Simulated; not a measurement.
**Single-point calculation of B$_{3}$N$_{3}$O (part 1 of 2)**

B$_{3}$N$_{3}$O (slab, 7 atoms in the cell), computed with DFT PBE+D3(BJ), scalar-relativistic, plane waves, PAW, spin-polarised.

The structure derives from a Materials Project entry. It belongs to a series of runs on one base structure; here: O lifted by +1.20 A from its best place. Figures and captions count atoms from 1; the log counts them from 0 in places.

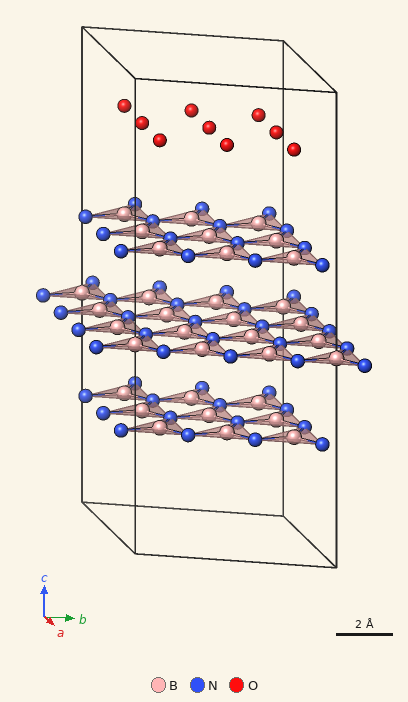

**Figure 1.** The input geometry (polyhedral view of the 3 × 3 repeat of the cell, with the vacuum cut short, seen slightly off an axis; polyhedra are completed across the faces of the cell).

**Input**
```yaml
crystal:
  lattice:
    - [2.5051851807, 0.0, 0.0]
    - [1.2500915888, 2.1709960408, 0.0]
    - [0.0, 0.0, 25.6789643789]
  atoms:
    - { symbol: B, position: [0.4998931263, 0.4998931263, 0.3310102337] }
    - { symbol: "N", position: [0.8334068837, 0.8334068837, 0.3310102337] }
    - { symbol: B, position: [0.9998931263, 0.9998931263, 0.4610576196] }
    - { symbol: "N", position: [0.3334068837, 0.3334068837, 0.4610576196] }
    - { symbol: B, position: [0.4998931263, 0.4998931263, 0.5911050055] }
    - { symbol: "N", position: [0.8334068837, 0.8334068837, 0.5911050055] }
    - { symbol: O, position: [0.4998931263, 0.4998931263, 0.7483047861], spin: 2.0 }
basis:
  ecutwfc: 420
kpoints:
  mp_grid: { grid: [12, 12, 1] }
hamiltonian:
  xc: pbe
  dispersion: d3bj
scf:
  occupations: { method: gaussian, width: 0.05 }
output:
  forces: true
  stress: true
  eigenvalues: true
  populations: true
  write_density: true
  write_potential: true
  elf: true
  volumetric_format: npy
magnetization:
  spin_polarized: true
efield:
  axis: 3
  dipole_correction: true
  ramp_width: 0.04
```

Run on 1 thread of Intel Xeon (Granite Rapids), 32 GiB of memory available, shared host.

Run as:
```bash
dft run input.yaml --threads 1 --pin off --max-ram 2560MiB --backend cpu --events-out ev --progress --plain --runs-dir out
```

**What the program printed**
```
Engine: dft, x86_64-unknown-linux-gnu
Pseudopotentials: kind: paw
Pseudopotential: B, paw, valence charge 3, recommended cutoff 420 eV (normal), B.paw
Pseudopotential: N, paw, valence charge 5, recommended cutoff 420 eV (normal), N.paw
Pseudopotential: O, paw, valence charge 6, recommended cutoff 420 eV (normal), O.paw
Functional definition: PBE
  parameter kappa = 0.804
  parameter beta = 0.06672455060314922
  exchange = pbe_x(kappa = kappa, mu = beta*pi^2/3)
  correlation = pbe_c(beta = beta)
Crystal: 7 atoms, lattice volume = 139.661 Å³
Basis set: ecut = 420 eV, 2719 PW (Γ), exchange–correlation on 36×36×360 points (8 copies of the dense FFT grid, shifted against one another)
Bands: 23, of which v1, the nominal top of the filled ones, is band 15 counted from 1 (14 counted from 0)
Symmetry: 2 space group operations
k-points: 43 of 144 (time reversal used)
Non-local potential: B, projectors of the file, l = 0: 2, l = 1: 2, l = 2: 1
Non-local potential: N, projectors of the file, l = 0: 2, l = 1: 2, l = 2: 1
Non-local potential: O, projectors of the file, l = 0: 2, l = 1: 2, l = 2: 1
PAW form: soft (Blöchl's): semilocal exchange-correlation on the pseudo side does not see the compensation charge
PAW one-centre angular grid: B, 110 points (default); XC on 64 Gauss nodes
PAW one-centre angular grid: N, 110 points (default); XC on 64 Gauss nodes
PAW one-centre angular grid: O, 110 points (default); XC on 64 Gauss nodes
Starting moments: Σ|m| = 2 μB on 1 of 7 sites
Initial wavefunctions: pseudopotential atomic-orbital guess
Functional: x = pbe(κ = 0.804, μ = 0.2195149727645171), c = pbe(β = 0.06672455060314922)
SCF iter   1: F=—  HF=-2195.653829 eV  |F-HF|=—  |Δ(HF+E_count)|=         —  Δρ=5.24e-2 (↑5.23e-2 ↓5.24e-2)  dr2=1.51e1  dr2_m=6.11e-2  M=2.000 μB ∫|m|=2.003 μB  β_m=1.00  ethr=3.10e-3  p=0.000 e·Å  D=1.18e-6 V/Å  ΔV_dip=-0.00 eV  dr2_dipole=3.85e-5  V_vac-E_F(+/−)=7.85/7.85 eV  ⟨swp⟩=7.5  Hψ=11228  notcnv=0  defer=2
efield: sawtooth ramp at fractional position 0.0197 (placed from the atoms, in the widest stretch of the axis that holds none; the zero of the levels goes with the place), width 0.0400; the density the first Hamiltonian is built on has a dipole p = 0.000 e·Å; the dipole correction subtracts the counter field D = 1.18e-6 V/Å, which shifts the + side's vacuum level by -0.00 eV against the − side's; the planar-averaged density in the ramp window peaks in size at 2.2e-6 e/Å³
preconditioner: auto → none  [insulator: Δε(μ)=0.169 eV  Ē_g=16.133 eV  σ=0.050 eV  W_gap=0.74  n_scr=16 (ndim 8)  ℏωp=17.2 eV  f_vac=0.470  D(μ)=0.57/eV (n_scr^D=6)  ε∞_Penn≈2.1]
SCF iter   2: F=—  HF=-2191.138315 eV  |F-HF|=—  |Δ(HF+E_count)|=    4.52e0  Δρ=2.21e-2 (↑2.21e-2 ↓2.21e-2)  dr2=2.24e0  dr2_m=2.94e-3  M=2.000 μB ∫|m|=2.007 μB  β_m=1.00  ethr=3.10e-3  p=0.002 e·Å  D=3.00e-3 V/Å  ΔV_dip=-0.08 eV  dr2_dipole=2.38e-6  V_vac-E_F(+/−)=7.67/7.75 eV  ⟨swp⟩=3.3  Hψ=4819  notcnv=0  defer=226  κ⁻¹=1.0e0(r=1)
SCF iter   3: F=—  HF=-2190.735149 eV  |F-HF|=—  |Δ(HF+E_count)|=   4.03e-1  Δρ=2.81e-2 (↑1.56e-2 ↓2.81e-2)  dr2=1.19e1  dr2_m=1.75e-1  M=1.548 μB ∫|m|=1.572 μB  β_m=0.30  ethr=3.10e-3  p=0.002 e·Å  D=1.98e-3 V/Å  ΔV_dip=-0.05 eV  dr2_dipole=7.28e0  V_vac-E_F(+/−)=6.97/7.02 eV  ⟨swp⟩=3.1  Hψ=4345  notcnv=0  defer=207  κ⁻¹=2.8e-1(r=2)
SCF iter   4: F=—  HF=-2190.542761 eV  |F-HF|=—  |Δ(HF+E_count)|=   1.92e-1  Δρ=1.45e-2 (↑1.42e-2 ↓1.45e-2)  dr2=2.15e0  dr2_m=3.11e-4  M=1.795 μB ∫|m|=1.804 μB  β_m=0.30  ethr=3.10e-3  p=-0.036 e·Å  D=-4.68e-2 V/Å  ΔV_dip=1.20 eV  dr2_dipole=5.00e-1  V_vac-E_F(+/−)=7.55/6.35 eV  ⟨swp⟩=2.1  Hψ=2849  notcnv=0  defer=222  κ⁻¹=1.3e-2(r=3)
SCF iter   5: F=—  HF=-2190.559451 eV  |F-HF|=—  |Δ(HF+E_count)|=   1.67e-2  Δρ=1.29e-2 (↑1.29e-2 ↓1.29e-2)  dr2=4.07e0  dr2_m=1.17e-4  M=1.797 μB ∫|m|=1.806 μB  β_m=1.00  ethr=3.10e-3  p=-0.020 e·Å  D=-2.64e-2 V/Å  ΔV_dip=0.68 eV  dr2_dipole=2.96e0  V_vac-E_F(+/−)=7.64/6.96 eV  ⟨swp⟩=2.7  Hψ=3116  notcnv=0  defer=230  κ⁻¹=2.7e-3(r=4)
SCF iter   6: F=—  HF=-2190.492030 eV  |F-HF|=—  |Δ(HF+E_count)|=   6.74e-2  Δρ=9.21e-3 (↑6.80e-3 ↓9.21e-3)  dr2=2.11e-1  dr2_m=5.07e-2  M=2.000 μB ∫|m|=2.005 μB  β_m=1.00  ethr=3.10e-3  p=-0.100 e·Å  D=-1.30e-1 V/Å  ΔV_dip=3.33 eV  dr2_dipole=1.96e-2  V_vac-E_F(+/−)=7.92/4.59 eV  ⟨swp⟩=3.5  Hψ=3554  notcnv=0  defer=221  κ⁻¹=1.8e-3(r=5)
SCF iter   7: F=—  HF=-2190.492248 eV  |F-HF|=—  |Δ(HF+E_count)|=   2.18e-4  Δρ=3.21e-3 (↑2.90e-3 ↓3.21e-3)  dr2=1.44e-1  dr2_m=2.48e-4  M=2.000 μB ∫|m|=2.005 μB  β_m=1.00  ethr=7.03e-4  p=-0.105 e·Å  D=-1.36e-1 V/Å  ΔV_dip=3.49 eV  dr2_dipole=2.11e-2  V_vac-E_F(+/−)=7.74/4.25 eV  ⟨swp⟩=2.6  Hψ=3176  notcnv=0  defer=206  κ⁻¹=1.5e-4(r=6)
SCF iter   8: F=—  HF=-2190.477353 eV  |F-HF|=—  |Δ(HF+E_count)|=   1.49e-2  Δρ=1.98e-3 (↑1.83e-3 ↓1.98e-3)  dr2=1.00e-1  dr2_m=5.58e-5  M=2.000 μB ∫|m|=2.005 μB  β_m=1.20  ethr=4.81e-4  p=-0.100 e·Å  D=-1.30e-1 V/Å  ΔV_dip=3.33 eV  dr2_dipole=1.98e-2  V_vac-E_F(+/−)=7.68/4.36 eV  ⟨swp⟩=3.0  Hψ=2334  notcnv=0  defer=206
Mixer restart at iter 8: flushing history
spin-set hold released at iteration 8 (site moments contracting): the magnetisation degrees of freedom join the quasi-Newton model from the next iteration; the mixer history was flushed
SCF iter   9: F=—  HF=-2190.436947 eV  |F-HF|=—  |Δ(HF+E_count)|=   4.04e-2  Δρ=2.40e-3 (↑1.40e-3 ↓2.40e-3)  dr2=1.10e-1  dr2_m=1.41e-3  M=1.954 μB ∫|m|=1.959 μB  β_m=1.20  ethr=3.35e-4  p=-0.048 e·Å  D=-6.15e-2 V/Å  ΔV_dip=1.58 eV  dr2_dipole=6.66e-2  V_vac-E_F(+/−)=7.42/5.84 eV  ⟨swp⟩=3.2  Hψ=3784  notcnv=0  defer=215  κ⁻¹=1.0e0(r=1)
density mixer auto → broyden: no gap read (density of states about μ 0.64 of a free-electron gas's, 16 screened modes)
SCF iter  10: F=—  HF=-2190.447116 eV  |F-HF|=—  |Δ(HF+E_count)|=   1.02e-2  Δρ=1.45e-3 (↑8.90e-4 ↓1.45e-3)  dr2=4.12e-2  dr2_m=5.03e-4  M=2.000 μB ∫|m|=2.004 μB  β_m=1.20  ethr=3.35e-4  p=-0.090 e·Å  D=-1.16e-1 V/Å  ΔV_dip=2.98 eV  dr2_dipole=2.05e-2  V_vac-E_F(+/−)=7.60/4.62 eV  ⟨swp⟩=3.2  Hψ=3221  notcnv=0  defer=223  κ⁻¹=1.7e-2(r=2)
SCF iter  11: F=—  HF=-2190.437228 eV  |F-HF|=—  |Δ(HF+E_count)|=   9.89e-3  Δρ=1.16e-3 (↑9.30e-4 ↓1.16e-3)  dr2=1.43e-2  dr2_m=1.47e-4  M=1.973 μB ∫|m|=1.977 μB  β_m=1.20  ethr=1.37e-4  p=-0.070 e·Å  D=-9.05e-2 V/Å  ΔV_dip=2.32 eV  dr2_dipole=4.24e-4  V_vac-E_F(+/−)=7.45/5.12 eV  ⟨swp⟩=2.5  Hψ=2889  notcnv=0  defer=216  κ⁻¹=3.0e-3(r=3)
SCF iter  12: F=—  HF=-2190.442956 eV  |F-HF|=—  |Δ(HF+E_count)|=   5.73e-3  Δρ=1.55e-3 (↑7.09e-4 ↓1.55e-3)  dr2=3.59e-2  dr2_m=7.50e-4  M=2.000 μB ∫|m|=2.004 μB  β_m=1.20  ethr=4.77e-5  p=-0.074 e·Å  D=-9.53e-2 V/Å  ΔV_dip=2.45 eV  dr2_dipole=1.16e-2  V_vac-E_F(+/−)=7.61/5.16 eV  ⟨swp⟩=2.9  Hψ=3132  notcnv=0  defer=223  κ⁻¹=6.1e-4(r=4)
SCF iter  13: F=—  HF=-2190.434591 eV  |F-HF|=—  |Δ(HF+E_count)|=   8.37e-3  Δρ=4.57e-4 (↑2.39e-4 ↓4.57e-4)  dr2=2.47e-3  dr2_m=5.99e-5  M=1.986 μB ∫|m|=1.991 μB  β_m=1.20  ethr=4.77e-5  p=-0.059 e·Å  D=-7.60e-2 V/Å  ΔV_dip=1.95 eV  dr2_dipole=1.00e-3  V_vac-E_F(+/−)=7.51/5.55 eV  ⟨swp⟩=2.3  Hψ=2557  notcnv=0  defer=220  κ⁻¹=1.4e-4(r=5)
SCF iter  14: F=—  HF=-2190.434671 eV  |F-HF|=—  |Δ(HF+E_count)|=   7.95e-5  Δρ=4.71e-4 (↑2.90e-4 ↓4.71e-4)  dr2=2.59e-3  dr2_m=5.49e-5  M=1.973 μB ∫|m|=1.978 μB  β_m=1.20  ethr=8.24e-6  p=-0.055 e·Å  D=-7.09e-2 V/Å  ΔV_dip=1.82 eV  dr2_dipole=3.61e-4  V_vac-E_F(+/−)=7.46/5.64 eV  ⟨swp⟩=1.2  Hψ=2157  notcnv=0  defer=205  κ⁻¹=9.4e-5(r=6)
SCF iter  15: F=—  HF=-2190.434512 eV  |F-HF|=—  |Δ(HF+E_count)|=   1.59e-4  Δρ=1.05e-4 (↑9.24e-5 ↓1.05e-4)  dr2=7.89e-5  dr2_m=9.79e-7  M=1.980 μB ∫|m|=1.985 μB  β_m=1.20  ethr=8.24e-6  p=-0.054 e·Å  D=-7.04e-2 V/Å  ΔV_dip=1.81 eV  dr2_dipole=1.58e-6  V_vac-E_F(+/−)=7.49/5.68 eV  ⟨swp⟩=1.0  Hψ=1764  notcnv=0  defer=205  κ⁻¹=4.9e-5(r=7)
SCF iter  16: F=—  HF=-2190.434594 eV  |F-HF|=—  |Δ(HF+E_count)|=   8.22e-5  Δρ=2.58e-4 (↑1.13e-4 ↓2.58e-4)  dr2=9.58e-4  dr2_m=1.94e-5  M=1.975 μB ∫|m|=1.980 μB  β_m=1.20  ethr=2.63e-7  p=-0.053 e·Å  D=-6.92e-2 V/Å  ΔV_dip=1.78 eV  dr2_dipole=2.98e-4  V_vac-E_F(+/−)=7.47/5.70 eV  ⟨swp⟩=2.1  Hψ=2572  notcnv=0  defer=205  κ⁻¹=2.9e-6(r=8)
SCF iter  17: F=—  HF=-2190.434532 eV  |F-HF|=—  |Δ(HF+E_count)|=   6.17e-5  Δρ=4.37e-5 (↑1.92e-5 ↓4.37e-5)  dr2=3.77e-6  dr2_m=5.23e-7  M=1.980 μB ∫|m|=1.984 μB  β_m=1.20  ethr=2.63e-7  p=-0.055 e·Å  D=-7.07e-2 V/Å  ΔV_dip=1.82 eV  dr2_dipole=6.59e-7  V_vac-E_F(+/−)=7.48/5.67 eV  ⟨swp⟩=1.1  Hψ=2147  notcnv=0  defer=203  κ⁻¹=3.5e-6(r=8)
SCF iter  18: F=—  HF=-2190.434541 eV  |F-HF|=—  |Δ(HF+E_count)|=   9.07e-6  Δρ=1.09e-4 (↑3.97e-5 ↓1.09e-4)  dr2=1.42e-4  dr2_m=3.24e-6  M=1.981 μB ∫|m|=1.986 μB  β_m=1.20  ethr=1.26e-8  p=-0.055 e·Å  D=-7.10e-2 V/Å  ΔV_dip=1.82 eV  dr2_dipole=4.16e-5  V_vac-E_F(+/−)=7.49/5.66 eV  ⟨swp⟩=2.2  Hψ=2291  notcnv=0  defer=203  κ⁻¹=1.8e-6(r=8)
SCF iter  19: F=—  HF=-2190.434533 eV  |F-HF|=—  |Δ(HF+E_count)|=   8.32e-6  Δρ=1.26e-5 (↑5.76e-6 ↓1.26e-5)  dr2=2.50e-7  dr2_m=2.21e-8  M=1.980 μB ∫|m|=1.984 μB  β_m=1.20  ethr=1.26e-8  p=-0.055 e·Å  D=-7.06e-2 V/Å  ΔV_dip=1.81 eV  dr2_dipole=7.04e-8  V_vac-E_F(+/−)=7.48/5.67 eV  ⟨swp⟩=2.0  Hψ=2083  notcnv=0  defer=203  κ⁻¹=8.5e-7(r=8)
SCF iter  20: F=—  HF=-2190.434534 eV  |F-HF|=—  |Δ(HF+E_count)|=   4.74e-7  Δρ=2.32e-5 (↑8.99e-6 ↓2.32e-5)  dr2=6.77e-6  dr2_m=1.48e-7  M=1.980 μB ∫|m|=1.985 μB  β_m=1.20  ethr=3.33e-10  p=-0.055 e·Å  D=-7.07e-2 V/Å  ΔV_dip=1.81 eV  dr2_dipole=1.70e-6  V_vac-E_F(+/−)=7.49/5.67 eV  ⟨swp⟩=18.8  Hψ=17270  notcnv=0  κ⁻¹=4.8e-7(r=8)
SCF iter  21: F=—  HF=-2190.434533 eV  |F-HF|=—  |Δ(HF+E_count)|=   3.38e-7  Δρ=8.81e-6 (↑3.35e-6 ↓8.81e-6)  dr2=9.42e-7  dr2_m=2.11e-8  M=1.980 μB ∫|m|=1.985 μB  β_m=1.20  ethr=8.33e-10  p=-0.055 e·Å  D=-7.06e-2 V/Å  ΔV_dip=1.81 eV  dr2_dipole=2.63e-7  V_vac-E_F(+/−)=7.49/5.67 eV  ⟨swp⟩=1.1  Hψ=1774  notcnv=0  κ⁻¹=1.1e-7(r=8)
SCF iter  22: F=-2190.434533 eV  HF=-2190.434533 eV  |F-HF|=3.18e-11  |Δ(HF+E_count)|=   5.20e-8  Δρ=3.97e-7 (↑3.97e-7 ↓3.67e-7)  dr2=5.22e-10  dr2_m=2.93e-11  M=1.980 μB ∫|m|=1.984 μB  ethr=3.33e-10  p=-0.054 e·Å  D=-7.06e-2 V/Å  ΔV_dip=1.81 eV  dr2_dipole=1.36e-10  V_vac-E_F(+/−)=7.48/5.67 eV  ⟨swp⟩=8.2  Hψ=11746  notcnv=0
SCF 1 converged in 22 iterations: F = -2190.434533 eV  dr2 = 5.22e-10
  greatest PAW one-centre occupation: 0.899 electrons in one spin orbital (limit 2), on the O atom at site 6 (counted from 0), in its partial waves of l = 0
```

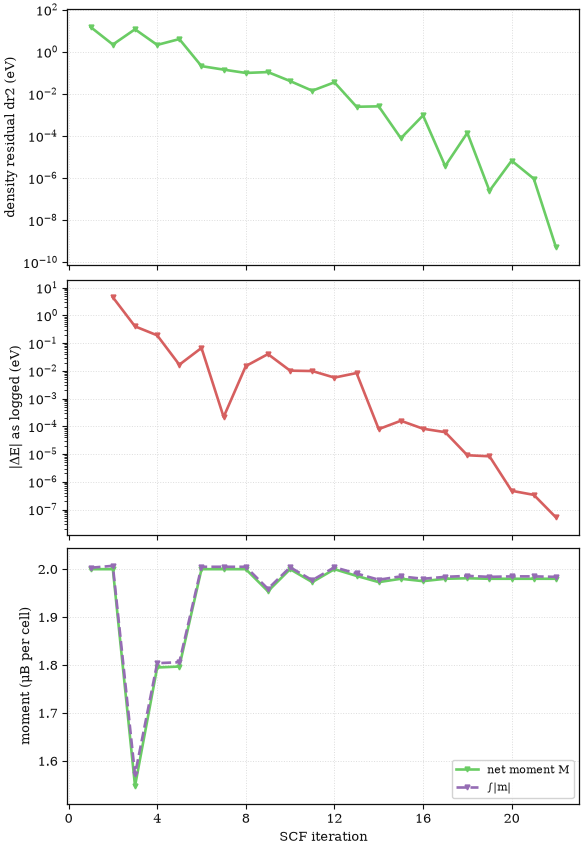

**Figure 2.** Convergence of the self-consistent field: density residual dr2, size of the energy change and magnetic moment against the SCF iteration. The residual falls unevenly and jumps up by a factor of two or more 5 times on the way down. The net moment starts and ends at 2.0 μB per cell.

Timing: the PBE+D3(BJ) single point behind this (7 atoms in its input) took 28 s on one thread of Intel Xeon 6975P-C (Granite Rapids). The machine was shared with other jobs. The program was a development build.
